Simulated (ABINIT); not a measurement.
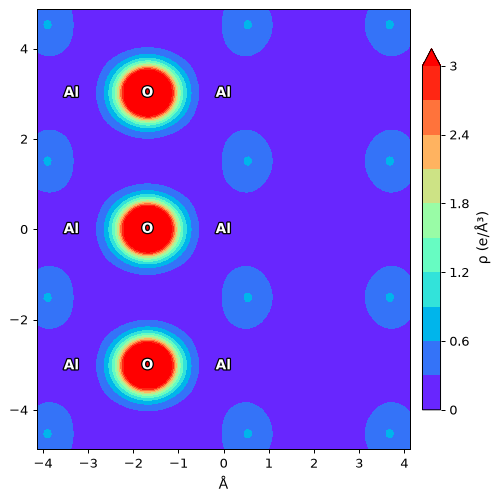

The picture shows: Al2O3. Valence electron density on the (11̄0) plane of the conventional cell.

Space group P-3m1; a structure from a database of computed crystals, not necessarily the ambient phase.

The calculation used Kohn-Sham DFT of a periodic cell, TB-mBJ, JTH PAW LDA v2.0 in ABINIT.

Core electrons are frozen (PAW), and the valence fields are smoothed inside the atomic spheres.

```cif
data_structure
_symmetry_space_group_name_H-M 'P 1'
_symmetry_Int_Tables_number 1
_cell_length_a 3.0175
_cell_length_b 3.0175
_cell_length_c 7.5746
_cell_angle_alpha 90.000
_cell_angle_beta 90.000
_cell_angle_gamma 120.000
_cell_volume 59.73
loop_
_atom_site_label
_atom_site_type_symbol
_atom_site_fract_x
_atom_site_fract_y
_atom_site_fract_z
_atom_site_occupancy
Al1 Al 0.00000 0.00000 0.72205 1
Al2 Al 0.00000 0.00000 0.27795 1
O1 O 0.00000 0.00000 0.50000 1
O2 O 0.66667 0.33333 0.80055 1
O3 O 0.33333 0.66667 0.19945 1
```

Question: Read the bonding off the picture.

Answer: The section cuts through Al and O sites.
Atoms just off the plane (O, 0.9 Å away) can leave unmarked features too.
Al–O (1.68 Å): the density is about 0.96 e/Å³ at the midpoint.
Between the atoms the lowest density in this plane is 0.005 e/Å³.

Run time: the TB-mBJ band structure behind this (5 atoms in its input) needed 13 min on one thread of Arm Neoverse V1. Launch command: `abinit run.abi > log 2>&1`. The host was shared with other jobs, which can slow a run.
